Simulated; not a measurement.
# How the atoms sit in ZnO

ZnO, hexagonal, space group P6₃mc (No. 186); a = 3.280 Å and c = 5.293 Å. The picture shows the structure after relaxing cell and atoms with PBE+U.

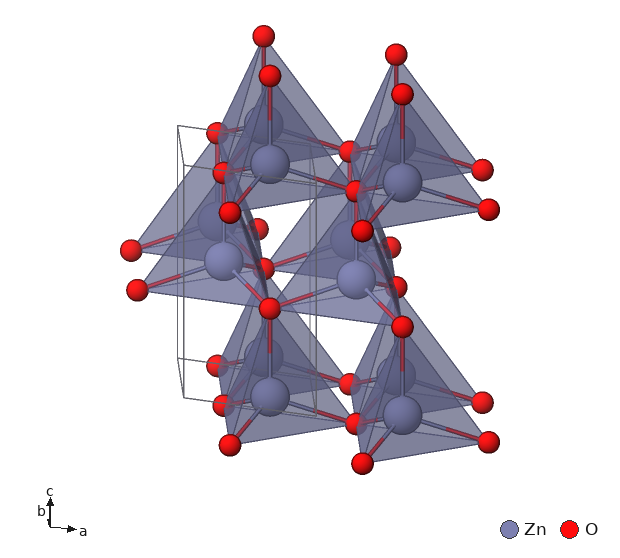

The Zn atoms sit inside the shaded polyhedra. The frame is the conventional cell. Atoms beyond the cell are drawn where they complete the neighbours of those inside.

Around each Zn lie four O, at the corners of a tetrahedron, 2.00–2.01 Å away. The ZnO₄ tetrahedra share corners with one another. Each O is bound to four Zn. The bonds link all atoms into one three-dimensional net.

With 2 formula units in a cell of 49.3 Å³ the density is 5.48 g/cm³.

Run time: 9.9 s on 4 threads of Arm Neoverse V2, shared host (cell relaxation, PBE+U, ZnO, 4 atoms, k-mesh 10×10×6, cutoff 420 eV).
